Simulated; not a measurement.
# Charge state +1 of H_O in SiO2 (P4_2/mnm), part 2 of 2

One charge state (+1) of a hydrogen on a lattice site in SiO2 (P4_2/mnm), run in a cell of 96 host atoms with 1 O taken out and 1 H put in.

Plane-wave PAW DFT, r2SCAN; relaxation and single points of a defect supercell at fixed charge in a uniform background.

So far: The structure; Relaxation, r2SCAN.

**3. Single point**

Level of this step: plane-wave PAW DFT, r2SCAN; single point of a charged defect supercell on the structure relaxed with r2SCAN; PAW set soft_1.

The relaxed structure is kept and the sampling changed to a 2×2×2 shifted mesh. This run also reports how far each state near the gap is spread.

The sampling is now a 2×2×2 shifted mesh.

qp1.point/input.yaml reads:

```yaml
crystal:
  checkpoint: "../qp1.relax.run"
  host: checkpoint
total_charge: 1
basis:
  ecutwfc: 500
  xc_grid: 2
hamiltonian:
  xc: r2scan
  pseudopotentials: { kind: paw, paw: { folder: soft_1 } }
kpoints:
  mp_grid: { grid: [2, 2, 2], shift: [0.5, 0.5, 0.5] }
scf:
  occupations: { method: fermi_dirac, width: 0.01 }
  max_iter: 60
output:
  forces: true
  eigenvalues: true
  charged_corrections:
    epsilon: [3.41, 3.41, 3.58]
    static_epsilon: [11.6, 11.6, 9.01]
    defect_position: [0.528052, 0.721948, 0.375]
  eigenstates: { localisation: true }
  populations: true
  band_densities: [{ bands: [v1, v1] }, { bands: [c1, c1] }]
  write_density: true
  write_potential: true
  volumetric_format: npy
  elf: true
checkpoint:
  read: "../qp1.relax.run"
  write: "../qp1.point.run"
  compress: false
  write_wavefunctions: false
  write_every: 100000
```

On the command line:

```
$ dft run input.yaml --threads 8 --pin off --max-ram 22609MiB --backend cpu --events-out ev --progress --plain --runs-dir out
```

Numbers of over 12 decimals in the logs are rounded to 6 here.

The log of the run:

```text
[...]
crystal.checkpoint: the structure is that of <dir>, a `relax` run, at its step 6: its result, under r2scan at a charge of 1 e; 96 atoms read, 0 with a starting moment; crystal.structure_sha256 for this input is
[...]
Crystal: 96 atoms, lattice volume = 747.688 Å³
Basis set: ecut = 500 eV, 18959 PW (Γ), exchange–correlation on 150×150×180 points (8 copies of the dense FFT grid, shifted against one another)
Bands: 349, of which v1, the nominal top of the filled ones, is band 253 counted from 1 (252 counted from 0)
Symmetry: 1 space group operations
[...]
k-points: 4 of 8 (time reversal used)
[...]
SCF iter   5: F=-56406.348918 eV  HF=-56406.348918 eV  |F-HF|=3.18e-8  |Δ(HF+E_count)|=   1.98e-7  Δρ=4.34e-6  dr2=9.21e-8  dr2_τ=1.35e-8  ethr=1.98e-11  ⟨swp⟩=25.2  Hψ=12822  notcnv=0
SCF 1 converged in 5 iterations: F = -56406.348918 eV  dr2 = 9.21e-8
[...]
SCF converged after 5 iterations
Free energy (F): -56406.348918 eV
[...]
Internal energy: -56406.348918 eV  (E = F + TS)
E sigma→0 (E₀):  -56406.348918 eV
Fermi energy:    12.666972 eV
[...]
--- Forces (eV/Å), atoms counted from 1 ---
  atom   1  Si    -0.00421458     0.00167547     0.00005596
  atom   2  Si     0.00055572    -0.00252805     0.00090332
  [... 25 atoms left out ...]
  atom  28  Si     0.02171267    -0.02258487    -0.00227718
  [... 1 atom left out ...]
  atom  30  O     -0.02917888    -0.01616678     0.00489254
  [... 13 atoms left out ...]
  atom  44  O      0.01842148    -0.01954347     0.00347391
  [... 8 atoms left out ...]
  atom  53  O      0.01900778    -0.01270189    -0.00395366
  [... 1 atom left out ...]
  atom  55  O      0.01444037     0.03032850    -0.00544851
  [... 18 atoms left out ...]
  atom  74  Si    -0.00204509     0.00055451    -0.01207648
  [... 6 atoms left out ...]
  atom  81  H     -0.02299292     0.02527368     0.00055571
  [... 1 atom left out ...]
  atom  83  O     -0.02601147     0.02672982    -0.00100718
  [... 1 atom left out ...]
  atom  85  Si    -0.00407150     0.00042263     0.01291430
  [... 3 atoms left out ...]
  atom  89  O      0.01629753    -0.00973543    -0.00519041
  [... 7 atoms left out ...]
  max |Σ_I F_I| component: 6.26e-3 eV/Å
[...]
F Makov-Payne    = n/a  (the rows are of the electrons' constant alone; dft place-levels tells what screens the charge)
[...]
--- Band table (eV) ---
[...]
[... further k-points left out ...]
--- Löwdin populations: 96 sites ---
  site symbol       q [e]
     0     Si      2.3324
     1     Si      2.3287
  [... 25 atoms left out ...]
    27     Si      2.3276
  [... 1 atom left out ...]
    29      O      6.7222
  [... 13 atoms left out ...]
    43      O      6.7222
  [... 8 atoms left out ...]
    52      O      6.7222
  [... 1 atom left out ...]
    54      O      6.7222
  [... 18 atoms left out ...]
    73     Si      2.3978
  [... 6 atoms left out ...]
    80      H      1.2171
  [... 1 atom left out ...]
    82      O      6.7213
  [... 1 atom left out ...]
    84     Si      2.3977
  [... 3 atoms left out ...]
    88      O      6.7285
  [... 7 atoms left out ...]
  spilling = 0.011898 (of n_electrons = 506.000000)
--- Band densities, each state counted as filled ---
  window                                       electrons  max residual (eV)  cut levels
  bands: [v1, v1]                               2.000000             3.6e-9           0
  bands: [c1, c1]                               2.000000             4.5e-4           0
```

Elapsed: 82 s, on 8 threads of Arm Neoverse V2, shared host; peak memory 6.1 GiB; 11 min of CPU time.

Under r2SCAN at a 2×2×2 shifted mesh the largest force component on this structure is 0.03 eV/Å.

States next to the filling edge at the first k-point, on the run's own zero (eigenstates.tsv). The participation number counts the atoms that a state is spread over, of 96; bands count from 0.

| spin | band | energy (eV) | occupation | participation | largest share on | share |
| --- | --- | --- | --- | --- | --- | --- |
| both | 247 | 8.999 | 2.00 | 40.6 | O77 | 0.06 |
| both | 248 | 9.035 | 2.00 | 44.8 | O31 | 0.05 |
| both | 249 | 9.126 | 2.00 | 42.9 | O66 | 0.04 |
| both | 250 | 9.140 | 2.00 | 48.7 | O90 | 0.03 |
| both | 251 | 9.316 | 2.00 | 60.0 | O9 | 0.03 |
| both | 252 | 9.850 | 2.00 | 61.5 | O21 | 0.02 |
| both | 253 | 15.506 | 0.00 | 7.4 | H81 | 0.25 |
| both | 254 | 16.017 | 0.00 | 7.3 | Si28 | 0.27 |
| both | 255 | 16.960 | 0.00 | 88.1 | Si39 | 0.02 |
| both | 256 | 18.064 | 0.00 | 84.9 | Si13 | 0.02 |
| both | 257 | 18.307 | 0.00 | 54.7 | Si76 | 0.06 |

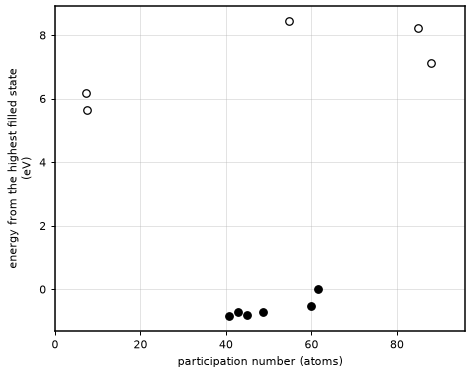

States next to the filling edge at the first k-point: energy against spread. Filled marks are occupied, open marks empty.

Under r2SCAN at the first k-point of a 2×2×2 shifted mesh, the highest filled state is spread over 62 of 96 atoms, and the lowest empty one, 5.66 eV above it, is spread over 7 of 96 atoms.

Löwdin populations of the atoms near the centre, and their excess over far atoms of the same element, which can also hold differences between inequivalent host sites (the log counts sites from 0):

| atom | distance from the centre (Å) | electrons | excess |
| --- | --- | --- | --- |
| H81 | 0.12 | 1.217 | - |
| Si85 | 1.82 | 2.398 | 0.064 |
| Si74 | 1.83 | 2.398 | 0.064 |
| Si28 | 2.03 | 2.328 | -0.006 |
| O83 | 2.30 | 6.721 | -0.009 |
| O44 | 2.48 | 6.722 | -0.008 |
| O30 | 2.48 | 6.722 | -0.008 |
| O53 | 2.48 | 6.722 | -0.008 |

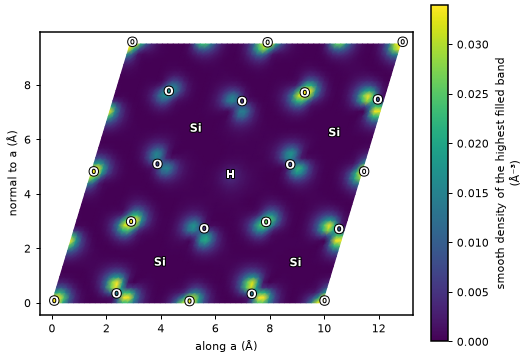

Smooth density of the highest filled band in the ab plane at fractional z = 0.375, through the centre, with atoms of Si and O and H within 0.45 Å of it.

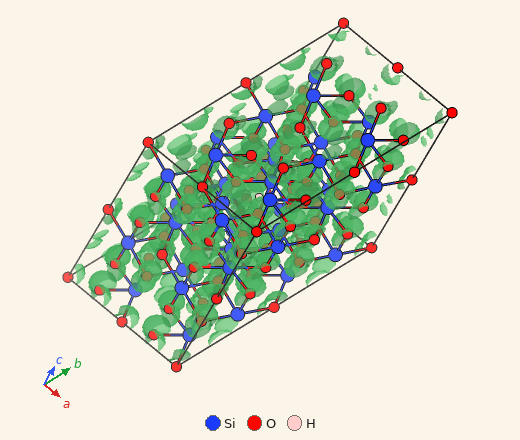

Surface of smooth density of the highest filled band = 0.0075 Å⁻³, which holds about 70 % of the integral of its size. Bonds to atoms that aren't drawn are left out.

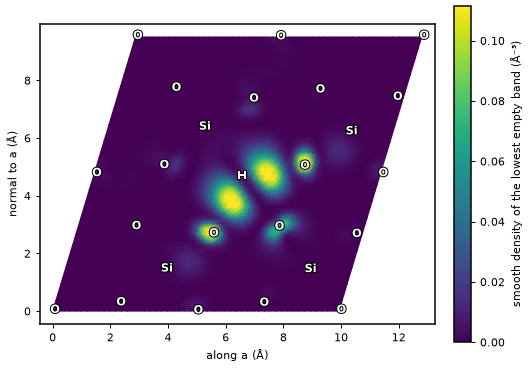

Smooth density of the lowest empty band in the ab plane at fractional z = 0.375, through the centre, with atoms of Si and O and H within 0.45 Å of it.

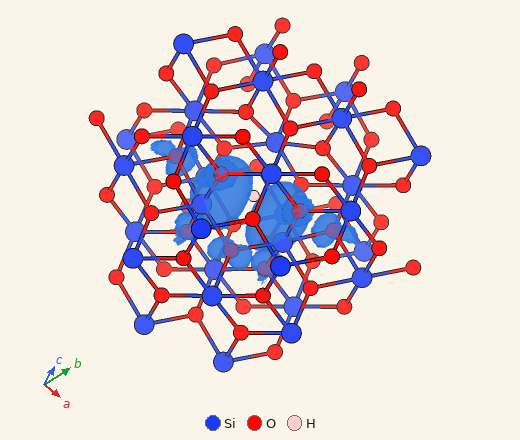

Surface of smooth density of the lowest empty band = 0.032 Å⁻³, which holds about 70 % of the integral of its size. Atoms within 5.5 Å of the centre are drawn.

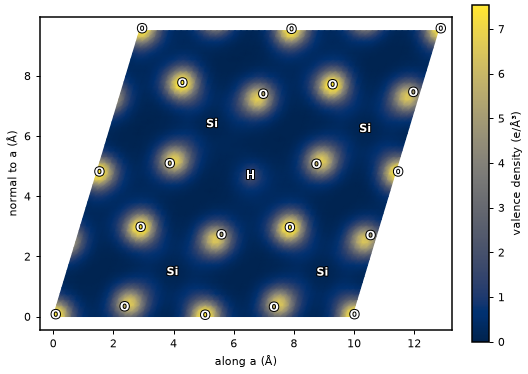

Valence density in the ab plane at fractional z = 0.375, through the centre, with atoms of Si and O and H within 0.45 Å of it. It is the smooth field of the valence electrons, not physical close to the nuclei.

**4. Outcome**

| Quantity | Value |
| --- | --- |
| charge | +1 |
| total moment | none, the run has no spin polarisation |
| energy gained in the first finished relaxation of this state as set up | 4.21 eV, from the randomly displaced start |
| largest displacement from the ideal sites | 0.21 Å |
| neighbours of H81 | Si 1.75, Si 1.75, Si 2.14, O 2.18, O 2.44, O 2.44, O 2.44, O 2.44 Å |
| correction by place-levels, image charge and alignment (r2SCAN) | 0.08 eV |
| move of H81 off its site | 0.12 Å |
| highest filled state at the first k-point | spread over 62 of 96 atoms |
| lowest empty state at the first k-point | 5.66 eV above it, spread over 7 of 96 atoms |

At charge +1 the cell relaxes by 4.21 eV from its start (a figure that depends in part on that start) in its first finished relaxation; after the last one (r2SCAN) atoms stand up to 0.21 Å from the ideal sites; at the first k-point the highest filled state is spread over 62 of 96 atoms and the lowest empty one lies 5.66 eV above it. place-levels (r2SCAN) holds charge +1 at 0 μB, and puts (+2/+1) at 0.00 eV (with band filling) and (+1/0) at 4.54 eV (no change of the lowest state) above the valence top, with a gap of 6.53 eV. The energy fell by 4.209 eV from the randomly displaced start; against the sites as typed, Si28 ends farthest off, by 0.21 Å, once the mean shift is taken out. Against a neutral run at the same places, place-levels reads the difference in charge as narrow (1.16 Å where it is widest against the cell, wide from 1.37 Å); the carrier so read can be that of either run. Limits: r2SCAN makes the gap too small and tends to spread out bound carriers.

[Logs are printed without paths, hosts, clocks, repeated set-up lines and the standing remarks that a program may print on its own settings, such as how far it seeks lower states.]

[Hosts, paths, dates, database ids (printed as entryN), source tags and the programs' standing remarks are cut or masked in the printed files.]

[A defect's name tells the site on which it was built; relaxed atoms can leave that site.]

[For some hosts the program warned that the k-mesh of the response run may be too coarse for force constants and the static dielectric constant; such warnings are not shown here.]
